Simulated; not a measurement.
# Collinear magnetic orders of NiI2, part 2 of 2

Does NiI2 prefer parallel or opposed moments?

Plane-wave spin-polarised DFT; first run at PBE with U = 6 eV on Ni d; each input names its own settings.

So far, largest site moment (μB): step 2 (run 1 (ferro +)) 1.54.

The database entry behind the starting cell differs from later determinations by our own check (an axis about 0.9 % short against later determinations), so it need not match the best structure at ambient conditions.

## (3) Run 2 (antiferro q=(0,0,1/2) +−)

Level of this step: PBE with U = 6 eV on Ni d; plane-wave spin-polarised DFT, collinear, default PAW files, self-consistent single point.

Wavevectors q are in fractions of the reciprocal vectors of the first cell as typed.

Opposed moments come next; the k mesh has the same density, so that energies compare.

To compare like with like, the orbital state of the lowest run so far is carried over.

This order needs a doubled cell of 6 atoms.

input.yaml

```yaml
crystal:
  lattice:
    - [1.946, 1.1235236238, 6.5446666667]
    - [-1.946, 1.1235236238, 6.5446666667]
    - [0.0, -4.4940944954, 13.0893333334]
  atoms:
    - { symbol: Ni, position: [0.0, 0.0, 0.0], spin: 2.0 }
    - { symbol: Ni, position: [0.0, 0.0, 0.5], spin: -2.0 }
    - { symbol: I, position: [0.25, 0.25, 0.125] }
    - { symbol: I, position: [0.25, 0.25, 0.625] }
    - { symbol: I, position: [0.75, 0.75, 0.375] }
    - { symbol: I, position: [0.75, 0.75, 0.875] }
magnetization:
  spin_polarized: true
kpoints:
  mp_grid: { grid: [8, 8, 4] }
hamiltonian:
  xc: pbe
  hubbard:
    occupation_matrices:
      a0_more:
        matrix:
          - [0.9973, 0.0, 0.0, 0.0, 0.0]
          - [0.0, 0.9979, 0.0, 0.0, -0.0003]
          - [0.0, 0.0, 0.9979, -0.0003, 0.0]
          - [0.0, 0.0, -0.0003, 0.9973, 0.0]
          - [0.0, -0.0003, 0.0, 0.0, 0.9973]
      a0_less:
        matrix:
          - [0.9948, 0.0, 0.0, 0.0, 0.0]
          - [0.0, 0.484, 0.0, 0.0, 0.3462]
          - [0.0, 0.0, 0.484, 0.3462, 0.0]
          - [0.0, 0.0, 0.3462, 0.7601, 0.0]
          - [0.0, 0.3462, 0.0, 0.0, 0.7601]
    sites:
      - { site: 0, l: d, u_eff: 6.0, starting_ns: [{ spin: up, occupation_matrix: a0_more }, { spin: down, occupation_matrix: a0_less }] }
      - { site: 1, l: d, u_eff: 6.0, starting_ns: [{ spin: up, occupation_matrix: a0_less }, { spin: down, occupation_matrix: a0_more }] }
scf:
  occupations: { method: fermi_dirac, width: 0.1 }
  lower_state_search: "off"
checkpoint:
  write: ground.run
  compress: false
  write_wavefunctions: false
  write_every: 100000
```

The run is started by

```
$ dft run input.yaml --threads 2 --pin off --max-ram 5120MiB --backend cpu --events-out ev --progress --plain --runs-dir out
```

Numbers of over 12 decimals in the logs are rounded to 6 here.

Log:

```text
[...]
Crystal: 6 atoms, lattice volume = 171.709 Å³
Basis set: ecut = 420 eV, 3379 PW (Γ)
Bands: 65, of which v1, the nominal top of the filled ones, is band 52 counted from 1 (51 counted from 0)
Symmetry: 4 space group operations
[...]
k-points: 78 of 256
[...]
Starting moments: Σ|m| = 4 μB on 2 of 6 sites
Starting magnetic order: antiferromagnet; a translation exchanges its spin sublattices: spin-degenerate at every k-point
[...]
SCF iter   1: F=—  HF=-41738.711369 eV  |F-HF|=—  |Δ(HF+E_count)|=         —  Δρ=1.40e-1 (↑1.40e-1 ↓1.40e-1)  dr2=9.23e1  dr2_m=1.22e1  M=0.000 μB ∫|m|=0.757 μB  β_m=0.30  ethr=3.10e-3  ⟨swp⟩=6.7  Hψ=20053  notcnv=0  defer=147
[...]
SCF iter  17: F=-41728.622715 eV  HF=-41728.622715 eV  |F-HF|=2.82e-9  |Δ(HF+E_count)|=   4.50e-9  Δρ=1.29e-6 (↑1.29e-6 ↓1.29e-6)  dr2=3.51e-9  dr2_m=1.11e-9  M=0.000 μB ∫|m|=3.684 μB  ethr=9.62e-11  ⟨swp⟩=2.0  Hψ=12439  notcnv=0
SCF 1 converged in 17 iterations: F = -41728.622715 eV  dr2 = 3.51e-9
[...]
SCF converged after 17 iterations
Magnetization: 0.0000 μB (52.0000 up, 52.0000 down)
Absolute magnetization: 3.6791 μB (∫|ρ↑−ρ↓|, with the PAW one-centre terms)
[...]
Per-site moments (μB) at R_I (Å): [(1.532358, 1.146591), (-1.532358, 1.146591), (0.048091, 1.146591), (-0.048091, 1.146591), (-0.048091, 1.146591), (0.048091, 1.146591)]
Free energy (F): -41728.622715 eV
[...]
Internal energy: -41728.621541 eV  (E = F + TS)
E sigma→0 (E₀):  -41728.622128 eV
Entropy (-TS):   -0.001174 eV (-0.196 meV/atom)
Fermi energy:    8.726619 eV
[...]
--- Specified on-site occupations, and those of the state reported ---
  electrons in the specified blocks: 16.9414 specified, 16.9455 found
  site 1 (l=d) ↑: largest change of an orbital's occupation 0.0083; electrons 3.4830 specified, 3.4859 found; spectral distance 0.0086
  site 0 (l=d) ↓: largest change of an orbital's occupation 0.0083; electrons 3.4830 specified, 3.4859 found; spectral distance 0.0086
[...]
Occupation matrices written to <dir>
```

Wall time 36 s (2 threads of Arm Neoverse V2, shared host); peak memory 1.5 GiB; 72 s of CPU time.

Site moment by atom:

```tsv
atom	site moment (μB)
Ni1	1.53
Ni2	-1.53
I3	0.05
I4	-0.05
I5	-0.05
I6	0.05
```

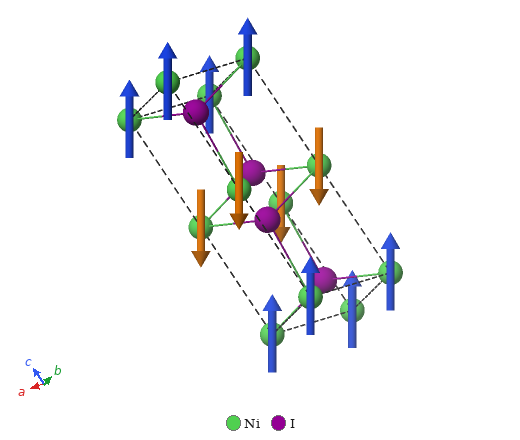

Site moment as arrows, the longest 1.53 μB. Up and down stand for the sign. Arrows give size and sign along the axis of quantisation, drawn up and down the page. The two directions have two colours. Bonds to atoms that aren't drawn are left out. Some periodic images of atoms are drawn too.

The run ends antiferromagnetic, with moments up to 1.53 μB, 0.199 meV an atom below the first run in free energy.

## (4) Run 3 (ferro +)

The density is converged from the given moments; the state reached depends on that start.

The same order again, its shells started from the orbital state of the lowest run.

input.yaml

```yaml
crystal:
  lattice:
    - [1.946, 1.1235236238, 6.5446666667]
    - [-1.946, 1.1235236238, 6.5446666667]
    - [0.0, -2.2470472477, 6.5446666667]
  atoms:
    - { symbol: Ni, position: [0.0, 0.0, 0.0], spin: 2.0 }
    - { symbol: I, position: [0.25, 0.25, 0.25] }
    - { symbol: I, position: [0.75, 0.75, 0.75] }
magnetization:
  spin_polarized: true
kpoints:
  mp_grid: { grid: [8, 8, 8] }
hamiltonian:
  xc: pbe
  hubbard:
    occupation_matrices:
      a0_more:
        matrix:
          - [0.9971, 0.0, 0.0, -0.0001, 0.0]
          - [0.0, 0.9978, 0.0, 0.0, -0.0002]
          - [0.0, 0.0, 0.9978, -0.0002, 0.0]
          - [-0.0001, 0.0, -0.0002, 0.9971, 0.0]
          - [0.0, -0.0002, 0.0, 0.0, 0.997]
      a0_less:
        matrix:
          - [0.995, 0.0, 0.0014, -0.0008, 0.0]
          - [0.0, 0.4917, 0.0, 0.0, 0.344]
          - [0.0014, 0.0, 0.4823, 0.349, 0.0]
          - [-0.0008, 0.0, 0.349, 0.7571, 0.0]
          - [0.0, 0.344, 0.0, 0.0, 0.7598]
    sites:
      - { site: 0, l: d, u_eff: 6.0, starting_ns: [{ spin: up, occupation_matrix: a0_more }, { spin: down, occupation_matrix: a0_less }] }
scf:
  occupations: { method: fermi_dirac, width: 0.1 }
  lower_state_search: "off"
checkpoint:
  write: ground.run
  compress: false
  write_wavefunctions: false
  write_every: 100000
```

Log:

```text
[...]
Free energy (F): -20864.310762 eV
[...]
Internal energy: -20864.309846 eV  (E = F + TS)
E sigma→0 (E₀):  -20864.310304 eV
Entropy (-TS):   -0.000915 eV (-0.305 meV/atom)
Fermi energy:    8.728068 eV
[...]
--- Specified on-site occupations, and those of the state reported ---
  electrons in the specified blocks: 8.4727 specified, 8.4706 found
[...]
Occupation matrices written to <dir>
[key lines of the parts left out:]
SCF converged after 16 iterations
Magnetization: 1.9989 μB (26.9994 up, 25.0006 down)
```

Elapsed: 28 s, on 2 threads; peak memory 0.88 GiB; 54 s of CPU time.

Site moment by atom:

```tsv
atom	site moment (μB)
Ni1	1.54
I2	0.15
I3	0.15
```

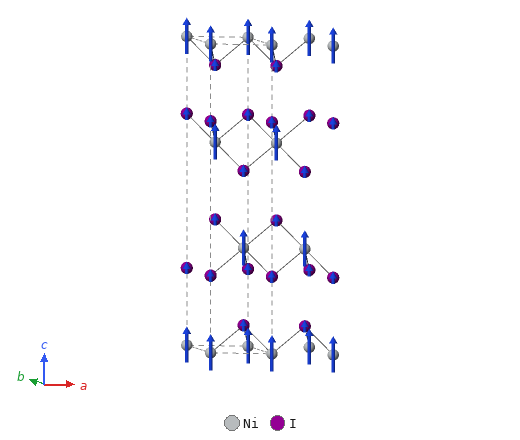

Site moment as arrows, the longest 1.54 μB. Up and down stand for the sign. Arrows give size and sign along the axis of quantisation, drawn up and down the page. Each arrow also spans its atom, so small moments look longer than they are. Bonds to atoms that aren't drawn are left out. 2×1×1 conventional cells are drawn. Some periodic images of atoms are drawn too.

The run ends ferromagnetic, with moments up to 1.54 μB.

It ends on the same state as the earlier run of this order.

## (5) The states side by side

Lowest of the starts tried; no proof of the ground state. Ranking, by row:

```tsv
typed order	final state	order kept	energy over the lowest (meV an atom)	energy (meV a magnetic atom)	largest moment (μB)	net moment (μB a cell)	atoms
antiferro q=(0,0,1/2) +-	antiferromagnetic	yes	0	0	1.532	0	6
ferro +	ferromagnetic	yes	0.199	0.596	1.535	1.999	3
```

## (6) Summary of results

| Property | Result |
| --- | --- |
| lowest state found | antiferromagnetic (typed antiferro q=(0,0,1/2) +−) |
| largest site moment in that state | 1.53 μB |
| net moment a cell in that state | 0 μB |
| next state | ferromagnetic, 0.596 meV a magnetic atom higher |

In words: Of the runs that finished, the antiferromagnetic state from the start «antiferro q=(0,0,1/2) +−» lies lowest, with moments up to 1.53 μB, 0.60 meV a magnetic atom below the next, a ferromagnetic state. The two lowest states lie so close that the mesh, the functional or spin–orbit coupling could swap them. The moments on Ni change by no more than 1 % between the orders, so they keep their size. These are free energies at a smearing of 0.1 eV; extrapolated to zero width the step to the next state is 0.760 meV a magnetic atom.

Caveats: Only 2 distinct end states were reached, which is no proof of the ground state: further patterns and wavevectors are not in the ranking. The cell is a database entry; whether it is the phase that this substance takes at low temperature was not checked, so the results belong to this structure alone. The program's own search for lower states was off in the run that this rests on.

[Logs and program files are shortened in this print: banners, set-up blocks, solver, clock and traceback lines can be left out without a mark of their own.]

[Logs are printed without paths, hosts, clocks, repeated set-up lines and the standing remarks that a program may print on its own settings, such as how far it seeks lower states.]

[Hosts, paths, dates, database ids (printed as entryN), source tags and the programs' standing remarks are cut or masked in the printed files.]

[Where a cell is said to come from a database of computed structures, the database is the Materials Project.]
